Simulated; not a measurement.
# Single-point calculation of BeTe

BeTe (2 atoms in the cell), computed with DFT, PBE, plane waves, PAW, no spin polarisation.

The structure derives from an entry of the Crystallography Open Database. Figures and captions count atoms from 1; the log counts them from 0 in places.

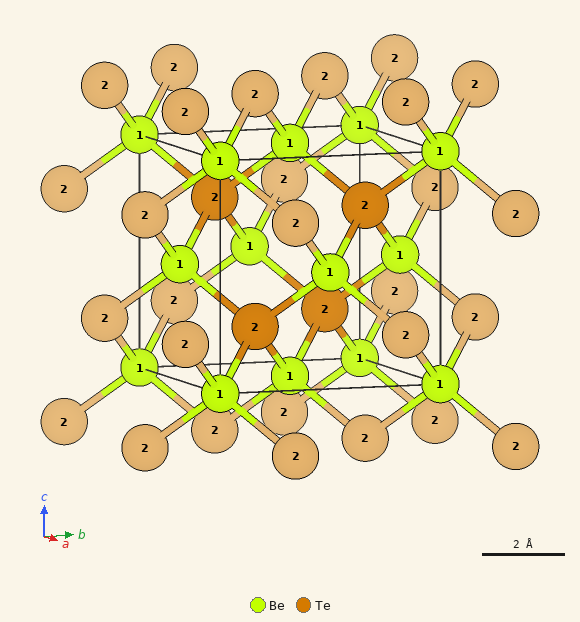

The structure as given in the input (ball-and-stick view of the cell 4 times as large as that of the calculation, set on its symmetry axes, seen slightly off an axis; neighbours outside the cell are drawn fainter; atoms are numbered from 1 in the order of the input).

### Input
```yaml
crystal:
  lattice:
    - [0.0, 2.8670516561, 2.8670516561]
    - [2.8670516561, 0.0, 2.8670516561]
    - [2.8670516561, 2.8670516561, 0.0]
  atoms:
    - { symbol: Be, position: [0.0, 0.0, 0.0] }
    - { symbol: Te, position: [0.25, 0.25, 0.25] }
basis:
  ecutwfc: 420
kpoints:
  mp_grid: { grid: [4, 4, 4] }
hamiltonian:
  xc: pbe
scf:
  occupations: { method: fixed }
output:
  forces: true
  stress: true
  eigenvalues: true
```

Hardware: 1 thread of AMD EPYC (Zen 3), 189 GiB of memory available, shared host.

Launch command:
```bash
dft run input.yaml --threads 1 --pin off --max-ram 2560MiB --backend cpu --events-out ev --progress --plain --runs-dir out
```

### What the program printed
```
Engine: dft, x86_64-unknown-linux-gnu
Pseudopotentials: kind: paw
Pseudopotential: Be, paw, valence charge 2, recommended cutoff 420 eV (normal), Be.paw
Pseudopotential: Te, paw, valence charge 16, recommended cutoff 420 eV (normal), Te.paw
Functional definition: PBE
  parameter kappa = 0.804
  parameter beta = 0.06672455060314922
  exchange = pbe_x(kappa = kappa, mu = beta*pi^2/3)
  correlation = pbe_c(beta = beta)
Crystal: 2 atoms, lattice volume = 47.134 Å³
Basis set: ecut = 420 eV, 941 PW (Γ), exchange–correlation on 60×60×60 points (8 copies of the dense FFT grid, shifted against one another)
Bands: 13, of which v1, the nominal top of the filled ones, is band 9 counted from 1 (8 counted from 0)
Symmetry: 24 space group operations
Space group: F-43m (ITA 216), of the structure as read, at distance tolerance 3.6e-5 Å
k-points: 8 of 64 (time reversal used)
Non-local potential: Be, projectors of the file, l = 0: 2, l = 1: 2, l = 2: 1
Non-local potential: Te, projectors of the file, l = 0: 2, l = 1: 2, l = 2: 2, l = 3: 2
PAW form: soft (Blöchl's): semilocal exchange-correlation on the pseudo side does not see the compensation charge
PAW one-centre angular grid: Be, 110 points (default); XC on 64 Gauss nodes
PAW one-centre angular grid: Te, 590 points (default); XC on 64 Gauss nodes
Initial density: superposition of atomic densities (neutral atoms: chi_scale 0, normalization atom), corrected by the library's trained network
Initial wavefunctions: pseudopotential atomic-orbital guess
Functional: x = pbe(κ = 0.804, μ = 0.2195149727645171), c = pbe(β = 0.06672455060314922)
SCF iter   1: F=—  HF=-7073.362404 eV  |F-HF|=—  |Δ(HF+E_count)|=         —  Δρ=1.21e-3  dr2=1.29e-3  ethr=1.77e-3  ⟨swp⟩=5.4  Hψ=573  notcnv=0  defer=8
preconditioner: auto → none  [insulator: Δε(μ)=2.114 eV  Ē_g=9.963 eV  n_scr=14 (ndim 8)  ℏωp=15.3 eV  f_vac=0.014  ε∞_Penn≈3.4]
SCF iter   2: F=—  HF=-7073.362179 eV  |F-HF|=—  |Δ(HF+E_count)|=   2.25e-4  Δρ=4.65e-4  dr2=1.16e-4  ethr=7.14e-6  ⟨swp⟩=2.5  Hψ=241  notcnv=0  defer=12
SCF iter   3: F=—  HF=-7073.362193 eV  |F-HF|=—  |Δ(HF+E_count)|=   1.40e-5  Δρ=2.02e-4  dr2=2.12e-5  ethr=6.46e-7  ⟨swp⟩=2.6  Hψ=179  notcnv=0  defer=12
SCF iter   4: F=—  HF=-7073.362203 eV  |F-HF|=—  |Δ(HF+E_count)|=   9.41e-6  Δρ=3.61e-5  dr2=3.73e-7  ethr=1.18e-7  ⟨swp⟩=2.0  Hψ=136  notcnv=0  defer=10
iter 5 did not close the SCF: its close was put off for the readings that it lacked (scf_convergence_deferred on its scf_iter line)
SCF iter   5: F=-7073.362203 eV  HF=-7073.362203 eV  |F-HF|=4.00e-8  |Δ(HF+E_count)|=   4.68e-7  Δρ=7.46e-6  dr2=3.43e-8  ethr=2.07e-9  ⟨swp⟩=2.0  Hψ=176  notcnv=0  defer=10
SCF iter   6: F=-7073.362203 eV  HF=-7073.362203 eV  |F-HF|=2.55e-9  |Δ(HF+E_count)|=   1.80e-8  Δρ=1.98e-6  dr2=3.00e-9  ethr=1.91e-10  ⟨swp⟩=5.1  Hψ=551  notcnv=0
SCF 1 converged in 6 iterations: F = -7073.362203 eV  dr2 = 3.00e-9
  greatest PAW one-centre occupation: 0.998 electrons in one spin orbital (limit 2), on the Te atom at site 1 (counted from 0), in its partial waves of l = 2
SCF converged after 6 iterations
Free energy (F): -7073.362203 eV
Harris-Foulkes:  -7073.362203 eV  (|F-HF|=2.55e-9)
Internal energy: -7073.362203 eV  (E = F + TS)
E sigma→0 (E₀):  -7073.362203 eV
Fermi energy:    6.725141 eV
--- Per-component energies (eV) ---
  E_band       = -277.404471
  E_kinetic    = 198.785082
  E_local      = -1415.527769  (includes V_loc(G=0)·N_el)
  E_nonlocal   = -305.308492
  E_hartree    = 875.499734
  E_xc         = -142.843506
  E_vxc        = -123.443608  (∫ρ·V_xc dr)
  E_paw        = -4722.751140  (= ΣΔE_a)
  E_vpaw       = -382.911127  (= ΣTr[D̂ρ^β])
  E_aug_tail   = -0.000172  (compensation charges beyond the density's cutoff)
  E_ewald      = -1561.215940
  E_smearing   = -0.000000  (= −TS)
  E_closure    = 0.000000  (closes the sum)
  Σ components = -7073.362203   (vs F -7073.362203, Δ=0.00e0)
--- Forces (eV/Å), atoms counted from 1 ---
  atom   1  Be     0.00000000    -0.00000000     0.00000000
  atom   2  Te     0.00000000    -0.00000000    -0.00000000
  max |Σ_I F_I| component: 3.54e-16 eV/Å
--- Stress (GPa, compression-positive) ---
       -1.552321      -0.000000      -0.000000
       -0.000000      -1.552321       0.000000
       -0.000000       0.000000      -1.552321
  P = ⅓ Tr σ = -1.5523 GPa (-15.523 kbar)
--- Band table (eV; the first three rows and the last of 8) ---
  k-point 0: bands = ["-29.3705", "-29.3705", "-29.3705", "-29.3606", "-29.3606", "-5.2280", "6.7251", "6.7251", "6.7251", "10.1627", "10.3789", "10.3789", "10.3789"]
  k-point 1: bands = ["-29.3698", "-29.3694", "-29.3694", "-29.3603", "-29.3603", "-4.7190", "3.5857", "6.1081", "6.1081", "9.9162", "11.2071", "11.2071", "13.4757"]
  k-point 2: bands = ["-29.3690", "-29.3684", "-29.3684", "-29.3598", "-29.3598", "-4.0142", "1.5195", "5.6801", "5.6801", "9.6609", "11.3442", "11.3442", "14.5542"]
  k-point 7: bands = ["-29.3688", "-29.3683", "-29.3655", "-29.3611", "-29.3593", "-3.5466", "2.3693", "3.3105", "3.7695", "11.9954", "12.1690", "12.3310", "12.6965"]
```

### Summary

```csv
quantity,value
outcome,converged
space group (tolerance 0.01 Å),F-43m (216)
electrons treated,18
free energy,−7073.3622 eV
Fermi energy,6.725 eV
gap on the k-point mesh,2.10 eV
pressure,−1.55 GPa
largest force (length of the vector),under 0.001 eV/Å
wall time,1.8 s
peak memory,0.3 GiB
```

### Notes

Settings chosen away from the usual ones: volume x 1.03. These settings are looser than, or depart from, a standard set-up, so the numbers are not reference values for this system.
